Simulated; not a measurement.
# BNH (doublet): the correlation ladder at distance B1–N2 = 2.704 Å, 6-31G, part 2 of 2

Gaussian basis; 6-31G, core rule «outside noble gas», up to 2 orbitals frozen. The steps go on from the part before.

### 11 CASSCF and MRCISD+Q, 3 electrons in 3 orbitals

File in.yaml:

```yaml
crystal:
  periodic: [false, false, false]
  atoms:
    - {symbol: B, position_ang: [0.000000, 0.000000, 2.133546]}
    - {symbol: N, position_ang: [0.000000, 0.000000, -0.570454]}
    - {symbol: H, position_ang: [0.000000, 0.000000, -1.563093]}
basis:
  gaussian: {orbitals: 6-31G}
magnetization: {spin_polarized: false, initial_magnetization: 1}
correlation: {method: fic_mrcisd_q, electrons: outside_noble_gas, active_space: {window: {electrons: 3, orbitals: 3}}}
```

The run is started by

```console
dft run in.yaml --threads 1 --pin off --events-out ev --progress --plain --max-ram 2393MiB
```

The program printed, cut to the lines that bear on the results:

```text
Functional definition: HF
  name "HF"
  cite "Fock, Z. Phys. 61, 126 (1930) doi:10.1007/BF01340294"
  parent pbe
[...]
290 factors; integrals over basis functions are off by at most 3.7e-4 eV
[...]
mean field -2159.41237189 eV, -79.3569409648 hartree, gradient 1.6e-6 eV, S^2 0.750000; 16 other end points of the search recorded, 0 dependent functions left out
reference -2159.41237189 eV, -79.3569409648 hartree; 7, 6 occupied and 13, 14 virtual orbitals, 290 factors
state -2162.17377666 eV, -79.4584207184 hartree
contracted CI cycle   1: correlation 0.00000000 eV, 0.0000000000 hartree, residual 1.28e1 eV
contracted CI cycle   2: correlation -2.84641686 eV, -0.1046038904 hartree, residual 2.32e0 eV
contracted CI cycle   3: correlation -2.98265613 eV, -0.1096105912 hartree, residual 6.70e-1 eV
contracted CI cycle   4: correlation -2.99286908 eV, -0.1099859099 hartree, residual 2.13e-1 eV
[...]
contracted CI cycle  24: correlation -3.09825175 eV, -0.1138586517 hartree, residual 2.08e-3 eV
contracted CI cycle  25: correlation -3.09825189 eV, -0.1138586569 hartree, residual 1.23e-3 eV
contracted CI cycle  26: correlation -3.09825195 eV, -0.1138586592 hartree, residual 9.51e-4 eV
contracted CI cycle  27: correlation -3.09825199 eV, -0.1138586605 hartree, residual 6.48e-4 eV
contracted CI cycle  28: correlation -3.09825200 eV, -0.1138586611 hartree, residual 3.61e-4 eV
contracted CI cycle  29: correlation -3.09825201 eV, -0.1138586612 hartree, residual 2.06e-4 eV
contracted CI cycle  30: correlation -3.09825201 eV, -0.1138586612 hartree, residual 9.68e-5 eV
contracted CI cycle  31: correlation -3.09825201 eV, -0.1138586613 hartree, residual 3.82e-5 eV
state -2159.92719816 eV, -79.3758604812 hartree; corrected -2164.59369831 eV, -79.5473511985 hartree
state -2162.17377666 eV, -79.4584207184 hartree; corrected -2165.41790721 eV, -79.5776403169 hartree
[...]
Total energy: -2165.41790721 eV, -79.5776403169 hartree
```

It took 1 s on 1 thread of Arm Neoverse V2, shared host.

From the report: 5 determinants; active occupations 1.15, 1.00, 0.85.

### 12 CASSCF and NEVPT2, 3 electrons in 3 orbitals

Changes to in.yaml since step 11:

```diff
@@ -9,2 +9,2 @@
 magnetization: {spin_polarized: false, initial_magnetization: 1}
-correlation: {method: fic_mrcisd_q, electrons: outside_noble_gas, active_space: {window: {electrons: 3, orbitals: 3}}}
+correlation: {method: sc_nevpt2, electrons: outside_noble_gas, active_space: {window: {electrons: 3, orbitals: 3}}}
```

Launched as before.

The program printed, cut to the lines that bear on the results:

```text
Functional definition: HF
  name "HF"
  cite "Fock, Z. Phys. 61, 126 (1930) doi:10.1007/BF01340294"
  parent pbe
[...]
290 factors; integrals over basis functions are off by at most 3.7e-4 eV
[...]
mean field -2159.41237189 eV, -79.3569409648 hartree, gradient 1.6e-6 eV, S^2 0.750000; 16 other end points of the search recorded, 0 dependent functions left out
reference -2159.41237189 eV, -79.3569409648 hartree; 7, 6 occupied and 13, 14 virtual orbitals, 290 factors
state -2162.17377666 eV, -79.4584207184 hartree
state -2162.17377666 eV, -79.4584207184 hartree; corrected -2164.44031485 eV, -79.5417144604 hartree
state -2159.92719816 eV, -79.3758604812 hartree
state -2159.92719816 eV, -79.3758604812 hartree; corrected -2162.15167404 eV, -79.4576084619 hartree
state -2162.17377666 eV, -79.4584207184 hartree; corrected -2164.44031485 eV, -79.5417144604 hartree
[...]
Total energy: -2164.44031485 eV, -79.5417144604 hartree
```

Wall time 0.57 s (1 thread of Arm Neoverse V2, shared host).

From the report: 5 determinants; active occupations 1.15, 1.00, 0.85.

### 13 CASSCF and MRCISD+Q, 9 electrons in 9 orbitals

Changes to in.yaml since step 12:

```diff
@@ -9,2 +9,2 @@
 magnetization: {spin_polarized: false, initial_magnetization: 1}
-correlation: {method: sc_nevpt2, electrons: outside_noble_gas, active_space: {window: {electrons: 3, orbitals: 3}}}
+correlation: {method: fic_mrcisd_q, electrons: outside_noble_gas, active_space: {window: {electrons: 9, orbitals: 9}, shells: [{species: B, l: s, shell: 2}, {species: B, l: p, shell: 2}, {species: H, l: s, shell: 1}, {species: "N", l: s, shell: 2}, {species: "N", l: p, shell: 2}]}}
```

Same command.

The program printed, cut to the lines that bear on the results:

```text
Functional definition: HF
  name "HF"
  cite "Fock, Z. Phys. 61, 126 (1930) doi:10.1007/BF01340294"
  parent pbe
[...]
446 factors; integrals over basis functions are off by at most 6.5e-8 eV
[...]
mean field -2159.41237437 eV, -79.3569410558 hartree, gradient 1.6e-6 eV, S^2 0.750000; 16 other end points of the search recorded, 0 dependent functions left out
reference -2159.41237437 eV, -79.3569410558 hartree; 7, 6 occupied and 13, 14 virtual orbitals, 446 factors
state -2163.84552013 eV, -79.5198561578 hartree
contracted CI cycle   1: correlation 0.00000000 eV, 0.0000000000 hartree, residual 1.00e1 eV
contracted CI cycle   2: correlation -1.44175958 eV, -0.0529836873 hartree, residual 2.18e0 eV
contracted CI cycle   3: correlation -1.51291920 eV, -0.0555987551 hartree, residual 4.50e-1 eV
contracted CI cycle   4: correlation -1.51623380 eV, -0.0557205642 hartree, residual 1.22e-1 eV
contracted CI cycle   5: correlation -1.51645509 eV, -0.0557286968 hartree, residual 3.10e-2 eV
contracted CI cycle   6: correlation -1.51647034 eV, -0.0557292572 hartree, residual 6.34e-3 eV
contracted CI cycle   7: correlation -1.51647094 eV, -0.0557292791 hartree, residual 1.38e-3 eV
state -2163.84552013 eV, -79.5198561578 hartree; corrected -2165.40145403 eV, -79.5770356736 hartree
Total energy: -2165.40145403 eV, -79.5770356736 hartree
Checks for a lower state left out: starts, orbital_swaps
```

It took 4 s on 1 thread of Arm Neoverse V2, shared host; peak memory 0.31 GiB.

From the report: 3,960 determinants; active occupations 1.99, 1.97, 1.89, 1.22, 1.00, 0.78, 0.06, 0.05, 0.03.

### 14 CASSCF and NEVPT2, 9 electrons in 9 orbitals

File in.yaml:

```yaml
crystal:
  periodic: [false, false, false]
  atoms:
    - {symbol: B, position_ang: [0.000000, 0.000000, 2.133546]}
    - {symbol: N, position_ang: [0.000000, 0.000000, -0.570454]}
    - {symbol: H, position_ang: [0.000000, 0.000000, -1.563093]}
basis:
  gaussian: {orbitals: 6-31G}
magnetization: {spin_polarized: false, initial_magnetization: 1}
correlation: {method: sc_nevpt2, electrons: outside_noble_gas, active_space: {window: {electrons: 9, orbitals: 9}, shells: [{species: B, l: s, shell: 2}, {species: B, l: p, shell: 2}, {species: H, l: s, shell: 1}, {species: "N", l: s, shell: 2}, {species: "N", l: p, shell: 2}]}}
```

Launched as before.

The program printed, cut to the lines that bear on the results:

```text
Functional definition: HF
  name "HF"
  cite "Fock, Z. Phys. 61, 126 (1930) doi:10.1007/BF01340294"
  parent pbe
[...]
446 factors; integrals over basis functions are off by at most 6.5e-8 eV
[...]
mean field -2159.41237437 eV, -79.3569410558 hartree, gradient 1.6e-6 eV, S^2 0.750000; 16 other end points of the search recorded, 0 dependent functions left out
reference -2159.41237437 eV, -79.3569410558 hartree; 7, 6 occupied and 13, 14 virtual orbitals, 446 factors
state -2163.84552013 eV, -79.5198561578 hartree
state -2163.84552013 eV, -79.5198561578 hartree; corrected -2164.98959312 eV, -79.5619000643 hartree
Total energy: -2164.98959312 eV, -79.5619000643 hartree
Checks for a lower state left out: starts, orbital_swaps
```

Run time: 2.8 s. Hardware: 1 thread of Arm Neoverse V2, shared host.

From the report: 3,960 determinants; active occupations 1.99, 1.97, 1.89, 1.22, 1.00, 0.78, 0.06, 0.05, 0.03.

### 15 Full CI

File in.yaml:

```yaml
crystal:
  periodic: [false, false, false]
  atoms:
    - {symbol: B, position_ang: [0.000000, 0.000000, 2.133546]}
    - {symbol: N, position_ang: [0.000000, 0.000000, -0.570454]}
    - {symbol: H, position_ang: [0.000000, 0.000000, -1.563093]}
basis:
  gaussian: {orbitals: 6-31G}
magnetization: {spin_polarized: false, initial_magnetization: 1}
correlation: {method: fci, electrons: outside_noble_gas}
```

Launched as before.

The program printed, cut to the lines that bear on the results:

```text
Functional definition: HF
  name "HF"
  cite "Fock, Z. Phys. 61, 126 (1930) doi:10.1007/BF01340294"
  parent pbe
[...]
446 factors; integrals over basis functions are off by at most 6.5e-8 eV
[...]
mean field -2159.41237437 eV, -79.3569410558 hartree, gradient 1.6e-6 eV, S^2 0.750000; 16 other end points of the search recorded, 0 dependent functions left out
[...]
determinant -2159.41237437 eV, -79.3569410558 hartree, with singles and doubles -2163.09979880 eV, -79.4924514042 hartree
determinant -2159.29436894 eV, -79.3526044362 hartree, with singles and doubles -2162.88902994 eV, -79.4847057913 hartree
determinant -2159.06552883 eV, -79.3441947172 hartree, with singles and doubles -2164.29069752 eV, -79.5362161248 hartree
determinant -2158.81707369 eV, -79.3350641592 hartree, with singles and doubles -2162.46954255 eV, -79.4692899142 hartree
unrestricted determinant -2162.29807330 eV, -79.4629885356 hartree, S^2 1.7556
2 core orbitals not correlated: weight in the atoms' cores, before any rotation towards them, 1.000 or more for the frozen orbitals, at most 0.000 for the correlated occupied ones
reference -2159.41237437 eV, -79.3569410558 hartree; 5, 4 occupied and 13, 14 virtual orbitals, 446 factors
state -2165.41946891 eV, -79.5776977084 hartree
2 core orbitals not correlated: weight in the atoms' cores, before any rotation towards them, 1.000 or more for the frozen orbitals, at most 0.000 for the correlated occupied ones
state -2165.41967769 eV, -79.5777053808 hartree
Total energy: -2165.41967769 eV, -79.5777053808 hartree
```

It took 5.9 min on 1 thread of Arm Neoverse V2, shared host; peak memory 0.86 GiB.

From the report: 6,554,240 determinants, symmetry B1.

### 16 Natural occupations

Natural occupations of the FCI state about the gap (report; correlated orbitals 1 to 10): 1.979, 1.962, 1.885, 1.281, 0.993, 0.712, 0.060, 0.057, 0.028, 0.012. The count of effectively unpaired electrons, Σ n²(2 − n)², is 2.77; a single determinant of this spin has 1.

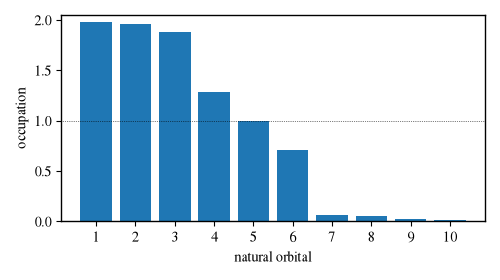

Natural occupations of the FCI state.

### 17 All levels against the top one

The yardstick is full CI for this spin, exact in this basis with these frozen cores. Rows without a time come out of other runs: HF, MP2 and CCSD of CCSD(T), CCSDT of CCSDT(Q), CASSCF and MRCISD of the multireference runs.

Differences are taken before rounding.

| method | energy from the lowest RHF (meV) | from FCI (meV) | time |
| --- | --- | --- | --- |
| UHF | -2885.7 | +3121.6 |  |
| RMP2 | -5402.7 | +604.6 |  |
| UMP2 | -5048.6 | +958.7 |  |
| CISD | -3474.7 | +2532.6 | 0.6 s |
| RCCSD | -5854.8 | +152.5 |  |
| UCCSD | -5919.7 | +87.6 |  |
| RCCSD(T) | -5965.8 | +41.6 | 1.1 s |
| UCCSD(T) | -5954.5 | +52.8 | 1.4 s |
| BCCD(T) | -5953.6 | +53.7 | 1.3 s |
| RCCSDT | -5991.2 | +16.1 |  |
| UCCSDT | -5997.1 | +10.2 |  |
| CISDTQ | -5891.6 | +115.8 | 12 s |
| RCCSDT(Q) | -6021.5 | -14.2 | 4.4 s |
| UCCSDT(Q) | -6005.9 | +1.4 | 4.5 s |
| RCCSDTQ | -6006.4 | +0.9 | 1.9 min |
| CASSCF pair | -2761.4 | +3245.9 |  |
| NEVPT2 pair | -5027.9 | +979.4 | 0.57 s |
| MRCISD pair | -5755.7 | +251.6 |  |
| MRCISD+Q pair | -6005.5 | +1.8 | 1 s |
| CASSCF valence | -4433.1 | +1574.2 |  |
| NEVPT2 valence | -5577.2 | +430.1 | 2.8 s |
| MRCISD valence | -5949.6 | +57.7 |  |
| MRCISD+Q valence | -5989.1 | +18.2 | 4 s |
| FCI | -6007.3 | 0 | 5.9 min |

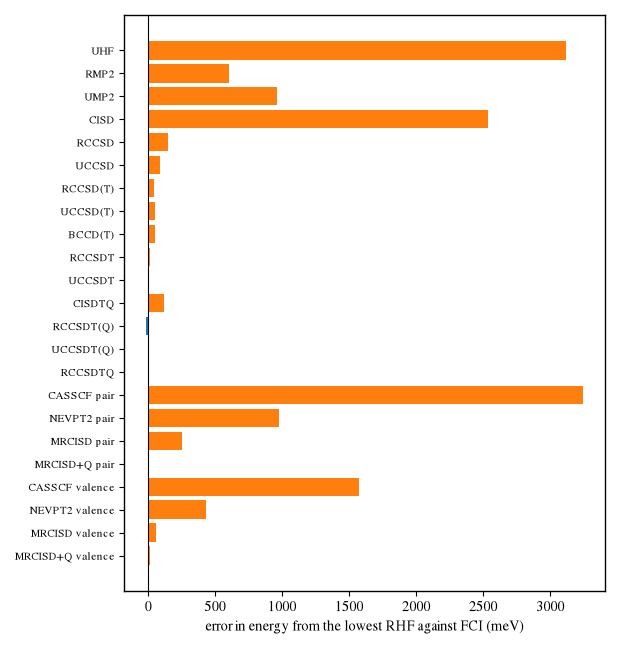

Error of each method against FCI.

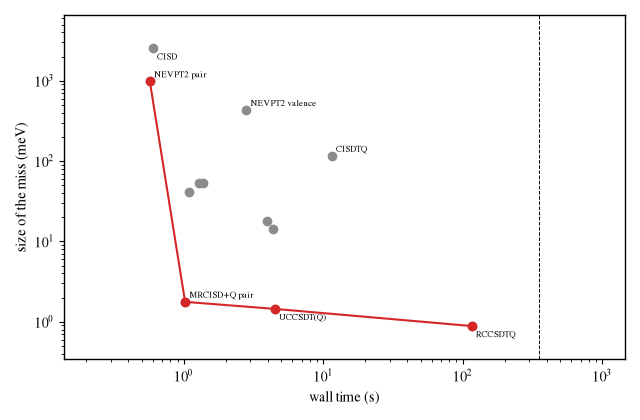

Miss against cost. Red marks the levels that no quicker level drawn beats (of those quicker than the yardstick), and the dashed line is the time of FCI. Only those levels and the largest misses are named. Times are from a shared host.

Left out of the table: RHF (another determinant or state than the rows shown).

The program flags RCCSD(T), BCCD(T), RCCSDT(Q), RCCSDTQ as in doubt (see the logs), so those rows may rest on another solution; read them beside their warnings.

### 18 Outcome

What follows sums up all 2 parts.

| quantity | value |
| --- | --- |
| FCI below the RHF energy | -6.0073 eV |
| RMP2 from FCI | +604.6 meV |
| UMP2 from FCI | +958.7 meV |
| RCCSD from FCI | +152.5 meV |
| RCCSD(T) from FCI | +41.6 meV |
| UCCSD(T) from FCI | +52.8 meV |
| RCCSDT(Q) from FCI | -14.2 meV |
| UCCSDT(Q) from FCI | +1.4 meV |
| NEVPT2 pair from FCI | +979.4 meV |
| MRCISD+Q pair from FCI | +1.8 meV |
| NEVPT2 valence from FCI | +430.1 meV |
| levels within 1 kcal/mol (43 meV) | RCCSD(T), RCCSDT, UCCSDT, RCCSDT(Q), UCCSDT(Q), RCCSDTQ, MRCISD+Q pair, MRCISD+Q valence |
| T1 diagnostic | 0.237 |
| effectively unpaired electrons | 2.77 |

In words: RCCSD(T) misses by +41.6 meV, 0.7 % of the correlation energy. RCCSDT(Q) falls below full CI, which methods that aren't variational can do. The occupations show strong static correlation (2.8 unpaired electrons where one determinant has 1). Coupled cluster on one determinant still stays close here. Of the multireference levels listed MRCISD+Q pair comes nearest in total energy (+1.8 meV), which doesn't show that its space is the better one. Coupled cluster took another determinant than the lowest Hartree-Fock one. These misses are within one basis, not against nature; the frozen cores of restricted and unrestricted runs differ, which can shift their rows.

RCCSDTQ reaches 0.9 meV from the reference in 1.9 min, where FCI took 5.9 min; the quickest level in the cost chart, NEVPT2 pair, takes 0.57 s and misses by 979.4 meV.
